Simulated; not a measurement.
**NaC− (triplet): one geometry, many settings**

Aim: run NaC− (triplet) at one geometry under a spread of methods and options, and see what each costs and gives.

Computed with an electronic-structure code, Gaussian basis. Level: the settings change from run to run.

30 further runs of the same task are left out: 13 for a known fault of the program, 4 that didn't finish, 13 set aside as unsound or not needed.

### Step 1. The system

The geometry is a PBE0/def2-TZVP stationary point (not a proven minimum) of the parent state, kept for this charge and spin.

2 atoms, charge -1, spin multiplicity 3.

Atoms are counted from 1 here; the program's logs count them from 0.

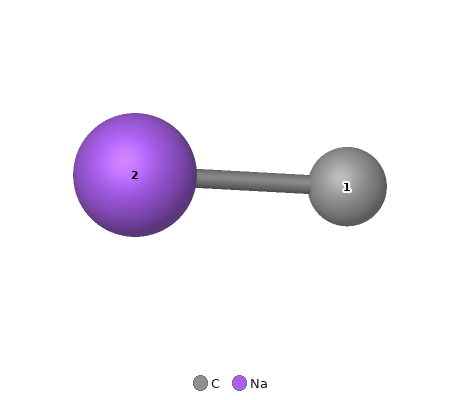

The geometry (carbon grey, sodium purple); atoms are numbered from 1 in the order of the file.

### Step 2. CCSD(T) on ROHF/6-31G*

Contents of in.yaml:

```yaml
crystal:
  periodic: [false, false, false]
  atoms:
    - {symbol: C, position_ang: [0.000000, 0.000000, 0.000000]}
    - {symbol: Na, position_ang: [0.000000, 0.000000, 2.280800]}
basis:
  gaussian: {orbitals: "6-31G*"}
total_charge: -1
magnetization: {spin_polarized: false, initial_magnetization: 2}
correlation: {method: ccsd_t, electrons: outside_noble_gas, diis_vectors: 12}
scf: {lower_state_search: full}
```

Command:

```
dft run in.yaml --threads 1 --pin off --events-out ev --progress --plain --max-ram 2393MiB
```

What it wrote (excerpt; [...] marks lines left out):

```text
Functional definition: HF
  name "HF"
  cite "Fock, Z. Phys. 61, 126 (1930) doi:10.1007/BF01340294"
  parent pbe
[...]
301 factors; integrals over basis functions are off by at most 5.2e-4 eV
[...]
mean field -5428.59247724 eV, -199.4970939064 hartree, gradient 2.6e-6 eV, S^2 2.000000; 23 other end points of the search recorded, 0 dependent functions left out
[...]
determinant -5428.59247724 eV, -199.4970939064 hartree, with singles and doubles -5432.85175018 eV, -199.6536193000 hartree
determinant -5428.31986234 eV, -199.4870754937 hartree, with singles and doubles -5431.32775081 eV, -199.5976133559 hartree
determinant -5428.05090837 eV, -199.4771916174 hartree, with singles and doubles -5431.04626701 eV, -199.5872690172 hartree
determinant -5427.86322407 eV, -199.4702943466 hartree, with singles and doubles -5431.09257390 eV, -199.5889707640 hartree
determinant -5426.61904565 eV, -199.4245716330 hartree, with singles and doubles -5430.68145850 eV, -199.5738625518 hartree
determinant -5426.23820659 eV, -199.4105760557 hartree, with singles and doubles -5429.25085248 eV, -199.5212887502 hartree
determinant -5426.05321351 eV, -199.4037776855 hartree, with singles and doubles -5429.13691890 eV, -199.5171017684 hartree
determinant -5425.91375864 eV, -199.3986528134 hartree, with singles and doubles -5429.44967533 eV, -199.5285953554 hartree
determinant -5425.83207689 eV, -199.3956510645 hartree, with singles and doubles -5428.85938544 eV, -199.5069026020 hartree
determinant -5428.59247724 eV, -199.4970939064 hartree, with singles and doubles -5433.08381426 eV, -199.6621474977 hartree
determinant -5427.92549302 eV, -199.4725826883 hartree, with singles and doubles -5432.59041949 eV, -199.6440155744 hartree
determinant -5427.92549302 eV, -199.4725826883 hartree, with singles and doubles -5433.07702781 eV, -199.6618981002 hartree
unrestricted determinant -5430.79429924 eV, -199.5780093723 hartree, S^2 2.9799
6 core orbitals not correlated: weight in the atoms' cores, before any rotation towards them, 1.000 or more for the frozen orbitals, at most 0.000 for the correlated occupied ones
reference -5428.59247724 eV, -199.4970939064 hartree; 4, 2 occupied and 24, 26 virtual orbitals, 301 factors
second order -2.77708562 eV of doubles, -0.10995564 eV of singles
cycle   1  -3.24444902 eV  change   -5.1e-1 eV  update   2.0e-1
[...]
cycle  22  -4.49133247 eV  change    6.4e-6 eV  update   2.6e-6
perturbative correction -0.07900334 eV, -0.0029033191 hartree
WARN: these amplitudes may be one of several solutions (largest doubles amplitude 0.10, level shift 0.84 eV)
Total energy: -5433.16281305 eV, -199.6650506495 hartree
```

Wall time 4.1 s (1 thread of Arm Neoverse V1, shared host).

From the report: correlation -4.5703 eV; T1 0.319; largest double amplitude 0.10. The report flags that the cluster equations may have other roots.

### Step 3. NEVPT2(2,5)/6-31++G**

Contents of in.yaml:

```yaml
crystal:
  periodic: [false, false, false]
  atoms:
    - {symbol: C, position_ang: [0.000000, 0.000000, 0.000000]}
    - {symbol: Na, position_ang: [0.000000, 0.000000, 2.280800]}
basis:
  gaussian: {orbitals: "6-31++G**"}
total_charge: -1
magnetization: {spin_polarized: false, initial_magnetization: 2}
correlation: {method: sc_nevpt2, electrons: outside_noble_gas, active_space: {window: {electrons: 2, orbitals: 5}, states: [{multiplicity: 3, weights: [1, 0.5, 1]}]}}
accuracy: high
output: {forces: true}
```

Same command.

What it wrote (excerpt; [...] marks lines left out):

```text
Functional definition: HF
  name "HF"
  cite "Fock, Z. Phys. 61, 126 (1930) doi:10.1007/BF01340294"
  parent pbe
[...]
694 factors; integrals over basis functions are off by at most 3.1e-9 eV
[...]
mean field -5428.99588323 eV, -199.5119188030 hartree, gradient 1.8e-8 eV, S^2 2.000000; 15 other end points of the search recorded, 0 dependent functions left out
reference -5428.99588323 eV, -199.5119188030 hartree; 10, 8 occupied and 32, 34 virtual orbitals, 694 factors
state -5428.83047804 eV, -199.5058402747 hartree
state -5428.82966464 eV, -199.5058103826 hartree
state -5428.20996616 eV, -199.4830368836 hartree
state -5428.83047804 eV, -199.5058402747 hartree; corrected -5431.27800999 eV, -199.5957854149 hartree
state -5428.82966464 eV, -199.5058103826 hartree; corrected -5431.27874249 eV, -199.5958123336 hartree
state -5428.20996616 eV, -199.4830368836 hartree; corrected -5430.74969341 eV, -199.5763701383 hartree
[...]
Total energy: -5431.06682986 eV, -199.5880246880 hartree
Atom 0 at     0.000000     0.000000     0.000000 Å, force     0.000000     0.000000    -1.022543 eV/Å
Atom 1 at     0.000000     0.000000     2.280800 Å, force    -0.000000    -0.000000     1.022543 eV/Å
Dipole moment:     0.000000    -0.000000    -0.080931 e Å
```

Wall time 6.5 s (1 thread of Arm Neoverse V1, shared host).

From the report: 8 determinants; active occupations (of the averaged states) 0.64, 0.60, 0.45, 0.16, 0.15.

### Step 4. BCCD on ROHF/cc-pVTZ

Contents of in.yaml:

```yaml
crystal:
  periodic: [false, false, false]
  atoms:
    - {symbol: C, position_ang: [0.000000, 0.000000, 0.000000]}
    - {symbol: Na, position_ang: [0.000000, 0.000000, 2.280800]}
basis:
  gaussian: {orbitals: cc-pVTZ}
total_charge: -1
magnetization: {spin_polarized: false, initial_magnetization: 2}
correlation: {method: bccd, electrons: outside_noble_gas, diis_vectors: 2}
scf: {omitted_lower_state_checks: [cluster_reference]}
```

Launched as before.

What it wrote (excerpt; [...] marks lines left out):

```text
Functional definition: HF
  name "HF"
  cite "Fock, Z. Phys. 61, 126 (1930) doi:10.1007/BF01340294"
  parent pbe
[...]
367 factors; integrals over basis functions are off by at most 1.2e-3 eV
[...]
mean field -5429.53718969 eV, -199.5318114485 hartree, gradient 2.8e-6 eV, S^2 2.000000; 16 other end points of the search recorded, 0 dependent functions left out
6 core orbitals not correlated: weight in the atoms' cores, before any rotation towards them, 1.000 or more for the frozen orbitals, at most 0.000 for the correlated occupied ones
reference -5429.53718969 eV, -199.5318114485 hartree; 4, 2 occupied and 54, 56 virtual orbitals, 367 factors
second order -3.52773879 eV of doubles, -0.11932512 eV of singles
cycle   1  -4.07705466 eV  change   -4.7e-1 eV  update   2.3e-1
[...]
cycle  52  -5.23263752 eV  change   -7.5e-7 eV  update   2.3e-6
WARN: these amplitudes may be one of several solutions (largest doubles amplitude 0.03, level shift 0.21 eV)
Total energy: -5434.76982721 eV, -199.7241073305 hartree
Checks for a lower state left out: cluster_reference
```

It took 4.6 s on 1 thread of Arm Neoverse V1, shared host.

From the report: correlation -5.2326 eV; largest double amplitude 0.03. The report flags that the cluster equations may have other roots.

### Step 5. MP2 on UHF/6-31++G**

Contents of in.yaml:

```yaml
crystal:
  periodic: [false, false, false]
  atoms:
    - {symbol: C, position_ang: [0.000000, 0.000000, 0.000000]}
    - {symbol: Na, position_ang: [0.000000, 0.000000, 2.280800]}
basis:
  gaussian: {orbitals: "6-31++G**"}
total_charge: -1
magnetization: {spin_polarized: true, initial_magnetization: 2}
hamiltonian: {pseudopotentials: {relativity: scalar}}
correlation: {method: mp2, electrons: all}
```

Same command.

What it wrote (excerpt; [...] marks lines left out):

```text
Functional definition: HF
  name "HF"
  cite "Fock, Z. Phys. 61, 126 (1930) doi:10.1007/BF01340294"
  parent pbe
[...]
358 factors; integrals over basis functions are off by at most 5.1e-4 eV
[...]
mean field -5436.80823730 eV, -199.7990175199 hartree, gradient 1.8e-6 eV, S^2 2.986716; 8 other end points of the search recorded, 0 dependent functions left out
reference -5436.80823730 eV, -199.7990175199 hartree; 10, 8 occupied and 32, 34 virtual orbitals, 358 factors
second order -2.16018993 eV of doubles, -0.00000000 eV of singles
Total energy: -5438.96842724 eV, -199.8784030357 hartree
Relativity: scalar
```

It took 0.81 s on 1 thread of Arm Neoverse V1, shared host.

From the report: ⟨S²⟩ of the determinant 2.987 (pure triplet: 2.00). The determinant is far from a pure spin state, so its energy mixes those of several spin states (harmless only where they are near-degenerate, as at dissociation).

### Step 6. CCSD(T)/x2c-TZVPPall

Contents of in.yaml:

```yaml
crystal:
  periodic: [false, false, false]
  atoms:
    - {symbol: C, position_ang: [0.000000, 0.000000, 0.000000]}
    - {symbol: Na, position_ang: [0.000000, 0.000000, 2.280800]}
basis:
  gaussian: {orbitals: x2c-TZVPPall}
total_charge: -1
magnetization: {spin_polarized: false, initial_magnetization: 2}
hamiltonian: {xc: {name: PBE}}
correlation: {method: ccsd_t, electrons: outside_noble_gas, diis_vectors: 1}
```

Launched as before.

What it wrote (excerpt; [...] marks lines left out):

```text
Functional definition: PBE
  name "PBE"
  cite "Perdew, Burke & Ernzerhof, Phys. Rev. Lett. 77, 3865 (1996) doi:10.1103/PhysRevLett.77.3865"
  parent pbe
[...]
483 factors; integrals over basis functions are off by at most 1.1e-3 eV
[...]
mean field -5449.66857914 eV, -200.2716263655 hartree, gradient 8.8e-7 eV, S^2 2.000000; 10 other end points of the search recorded, 0 dependent functions left out
unrestricted determinant -5437.70903444 eV, -199.8321212042 hartree, S^2 2.9845
6 core orbitals not correlated: weight in the atoms' cores, before any rotation towards them, 0.999 or more for the frozen orbitals, at most 0.000 for the correlated occupied ones
reference -5434.80804401 eV, -199.7255117723 hartree; 4, 2 occupied and 53, 55 virtual orbitals, 483 factors
second order -4.60216222 eV of doubles, -0.37043074 eV of singles
cycle   1  -4.55832229 eV  change   -1.5e-1 eV  update   1.4e-1
[...]
cycle 141  -5.69100234 eV  change    6.3e-7 eV  update   1.8e-6
perturbative correction -0.18795681 eV, -0.0069072853 hartree
WARN: these amplitudes may be one of several solutions (largest doubles amplitude 0.07, level shift 1.81 eV)
Total energy: -5440.68700316 eV, -199.9415595361 hartree
Relativity: scalar
```

Wall time 20 s (1 thread of Arm Neoverse V1, shared host).

From the report: correlation -5.8790 eV; T1 0.300; largest double amplitude 0.07. The orbitals are Kohn-Sham ones, so correlation energy and T1 don't compare with those on Hartree-Fock orbitals. The report flags that the cluster equations may have other roots.

### Step 7. CCSD(T) on ROHF/pcseg-2

Contents of in.yaml:

```yaml
crystal:
  periodic: [false, false, false]
  atoms:
    - {symbol: C, position_ang: [0.000000, 0.000000, 0.000000]}
    - {symbol: Na, position_ang: [0.000000, 0.000000, 2.280800]}
basis:
  gaussian: {orbitals: pcseg-2}
total_charge: -1
magnetization: {spin_polarized: false, initial_magnetization: 2}
correlation: {method: ccsd_t, electrons: outside_noble_gas, diis_vectors: 4}
accuracy: high
```

The command is unchanged.

What it wrote (excerpt; [...] marks lines left out):

```text
Functional definition: HF
  name "HF"
  cite "Fock, Z. Phys. 61, 126 (1930) doi:10.1007/BF01340294"
  parent pbe
[...]
720 factors; integrals over basis functions are off by at most 2.9e-9 eV
[...]
mean field -5429.14859427 eV, -199.5175308304 hartree, gradient 3.3e-8 eV, S^2 2.000000; 24 other end points of the search recorded, 0 dependent functions left out
[...]
determinant -5429.14859427 eV, -199.5175308304 hartree, with singles and doubles -5433.86925560 eV, -199.6910119346 hartree
determinant -5429.00175623 eV, -199.5121346318 hartree, with singles and doubles -5432.56672234 eV, -199.6431447199 hartree
determinant -5428.81230584 eV, -199.5051724583 hartree, with singles and doubles -5432.34782645 eV, -199.6351004446 hartree
determinant -5428.63177032 eV, -199.4985379003 hartree, with singles and doubles -5432.31578211 eV, -199.6339228368 hartree
[...]
determinant -5428.48289686 eV, -199.4930669018 hartree, with singles and doubles -5433.65003799 eV, -199.6829558357 hartree
determinant -5428.48289686 eV, -199.4930669018 hartree, with singles and doubles -5434.20911544 eV, -199.7035015531 hartree
unrestricted determinant -5431.38217294 eV, -199.5996133326 hartree, S^2 2.9833
6 core orbitals not correlated: weight in the atoms' cores, before any rotation towards them, 1.000 or more for the frozen orbitals, at most 0.000 for the correlated occupied ones
reference -5429.14859427 eV, -199.5175308304 hartree; 4, 2 occupied and 39, 41 virtual orbitals, 720 factors
second order -3.35407852 eV of doubles, -0.11476755 eV of singles
cycle   1  -3.77324379 eV  change   -4.9e-1 eV  update   2.0e-1
[...]
cycle  52  -5.06004568 eV  change  -1.3e-10 eV  update  1.2e-10
perturbative correction -0.12911142 eV, -0.0047447572 hartree
WARN: these amplitudes may be one of several solutions (largest doubles amplitude 0.09, level shift 0.95 eV)
Total energy: -5434.33775137 eV, -199.7082288365 hartree
```

Wall time 18 s (1 thread of Arm Neoverse V1, shared host).

From the report: correlation -5.1892 eV; T1 0.327; largest double amplitude 0.09. The report flags that the cluster equations may have other roots.

### Step 8. NEVPT4(SD)(2,5)/def2-SVP

Contents of in.yaml:

```yaml
crystal:
  periodic: [false, false, false]
  atoms:
    - {symbol: C, position_ang: [0.000000, 0.000000, 0.000000]}
    - {symbol: Na, position_ang: [0.000000, 0.000000, 2.280800]}
basis:
  gaussian: {orbitals: def2-SVP}
total_charge: -1
magnetization: {spin_polarized: false, initial_magnetization: 2}
correlation: {method: fic_nevpt4_sd, electrons: outside_noble_gas, active_space: {window: {electrons: 2, orbitals: 5}}}
```

Same command.

What it wrote (excerpt; [...] marks lines left out):

```text
Functional definition: HF
  name "HF"
  cite "Fock, Z. Phys. 61, 126 (1930) doi:10.1007/BF01340294"
  parent pbe
[...]
279 factors; integrals over basis functions are off by at most 5.3e-4 eV
[...]
mean field -5426.25897432 eV, -199.4113392558 hartree, gradient 2.2e-6 eV, S^2 2.000000; 19 other end points of the search recorded, 0 dependent functions left out
reference -5426.25897432 eV, -199.4113392558 hartree; 10, 8 occupied and 19, 21 virtual orbitals, 279 factors
state -5426.38117168 eV, -199.4158299261 hartree
state -5426.38117168 eV, -199.4158299261 hartree; corrected -5430.15879732 eV, -199.5546551075 hartree
state -5426.06529384 eV, -199.4042216294 hartree
state -5426.06529384 eV, -199.4042216294 hartree; corrected -5428.90788072 eV, -199.5086847707 hartree
state -5426.38117168 eV, -199.4158299261 hartree; corrected -5430.15879732 eV, -199.5546551075 hartree
WARN: 1 active orbitals are nearly empty or full. The corrections depend on them more than the energy does, and are more stable in an active space without them
Total energy: -5430.15879732 eV, -199.5546551075 hartree
```

It took 3.6 s on 1 thread of Arm Neoverse V1, shared host.

From the report: 8 determinants; active occupations 1.00, 1.00, 0.00, 0.00, 0.00. The report marks this result as in doubt.

### Step 9. CISDT/def2-SVPD

Contents of in.yaml:

```yaml
crystal:
  periodic: [false, false, false]
  atoms:
    - {symbol: C, position_ang: [0.000000, 0.000000, 0.000000]}
    - {symbol: Na, position_ang: [0.000000, 0.000000, 2.280800]}
basis:
  gaussian: {orbitals: def2-SVPD}
total_charge: -1
magnetization: {spin_polarized: false, initial_magnetization: 2}
correlation: {active_space: {ras: {orbitals: [2, 2, 28], electrons: 6, max_holes: 3, max_particles: 3}, fixed_orbitals: true}}
accuracy: high
```

The command is unchanged.

What it wrote (excerpt; [...] marks lines left out):

```text
Functional definition: HF
  name "HF"
  cite "Fock, Z. Phys. 61, 126 (1930) doi:10.1007/BF01340294"
  parent pbe
[...]
678 factors; integrals over basis functions are off by at most 3.6e-9 eV
[...]
mean field -5426.55299395 eV, -199.4221442779 hartree, gradient 2.6e-8 eV, S^2 2.000000; 15 other end points of the search recorded, 0 dependent functions left out
reference -5426.55299395 eV, -199.4221442779 hartree; 10, 8 occupied and 28, 30 virtual orbitals, 678 factors
state -5431.21259617 eV, -199.5933815010 hartree
Total energy: -5431.21259617 eV, -199.5933815010 hartree
```

It took 6.5 s on 1 thread of Arm Neoverse V1, shared host.

From the report: 133,440 determinants.

### Step 10. BCCD/STO-3G

Contents of in.yaml:

```yaml
crystal:
  periodic: [false, false, false]
  atoms:
    - {symbol: C, position_ang: [0.000000, 0.000000, 0.000000]}
    - {symbol: Na, position_ang: [0.000000, 0.000000, 2.280800]}
basis:
  gaussian: {orbitals: STO-3G, fitting: {mean_field: def2-universal-jkfit}}
total_charge: -1
magnetization: {spin_polarized: false, initial_magnetization: 2}
hamiltonian: {xc: {name: PBE0}}
correlation: {method: bccd, electrons: valence}
scf: {lower_state_search: off}
```

Same command.

What it wrote (excerpt; [...] marks lines left out):

```text
Functional definition: PBE0
  name "PBE0"
  cite "Adamo & Barone, J. Chem. Phys. 110, 6158 (1999) doi:10.1063/1.478522"
  cite "Perdew, Burke & Ernzerhof, Phys. Rev. Lett. 77, 3865 (1996) doi:10.1103/PhysRevLett.77.3865"
  parent pbe
[...]
187 factors; integrals over basis functions are off by at most 5.9e-3 eV
[...]
mean field -5364.10532059 eV, -197.1272346106 hartree, gradient 4.2e-7 eV, S^2 2.000000; 0 other end points of the search recorded, 0 dependent functions left out
2 core orbitals not correlated: weight in the atoms' cores, before any rotation towards them, 1.000 or more for the frozen orbitals, at most 0.000 for the correlated occupied ones
reference -5349.63035381 eV, -196.5952893928 hartree; 8, 6 occupied and 4, 6 virtual orbitals, 187 factors
second order -2.53029289 eV of doubles, -0.18482351 eV of singles
cycle   1  -2.84343604 eV  change   -3.5e-1 eV  update   1.1e-1
[...]
cycle  19  -3.53385115 eV  change    2.2e-6 eV  update   1.1e-6
WARN: these amplitudes may be one of several solutions (largest doubles amplitude 0.27, level shift 1.83 eV)
Total energy: -5353.16420495 eV, -196.7251560270 hartree
Checks for a lower state left out: stability, starts, cluster_reference, orbital_swaps, neighbouring_geometries, increment
```

Run time: 0.54 s. Hardware: 1 thread of Arm Neoverse V1, shared host.

From the report: correlation -3.5339 eV; largest double amplitude 0.27. The report flags that the cluster equations may have other roots.

### Step 11. The runs in one table

 † marks a result that the program doubts.

| level | correlated | functions | energy (eV) | time |
| --- | --- | --- | --- | --- |
| CCSD(T) on ROHF/6-31G* † | outside noble gas | 34 | -5433.1628 | 4.1 s |
| NEVPT2(2,5)/6-31++G** (mean of several states) | outside noble gas | 42 | -5431.0668 | 6.5 s |
| BCCD on ROHF/cc-pVTZ † | outside noble gas | 64 | -5434.7698 | 4.6 s |
| MP2 on UHF/6-31++G** (relativity set) | all | 42 | -5438.9684 | 0.81 s |
| CCSD(T)/x2c-TZVPPall (on PBE orbitals) † | outside noble gas | 63 | -5440.6870 | 20 s |
| CCSD(T) on ROHF/pcseg-2 † | outside noble gas | 49 | -5434.3378 | 18 s |
| NEVPT4(SD)(2,5)/def2-SVP † | outside noble gas | 29 | -5430.1588 | 3.6 s |
| CISDT/def2-SVPD | outside noble gas | 38 | -5431.2126 | 6.5 s |
| BCCD/STO-3G (on PBE0 orbitals) † | valence | 14 | -5353.1642 | 0.54 s |

### Step 12. Summary of results

| quantity | value |
| --- | --- |
| runs | 9 |
| quickest | BCCD/STO-3G (on PBE0 orbitals) †, 0.54 s |
| slowest | CCSD(T)/x2c-TZVPPall (on PBE orbitals) †, 20 s |

What this shows: Total energies in different bases, with other cores or another treatment of relativity can't be set against each other. CCSD(T)/x2c-TZVPPall (on PBE orbitals) † took 36 times as long as BCCD/STO-3G (on PBE0 orbitals) †; the jobs differ in more than the method.
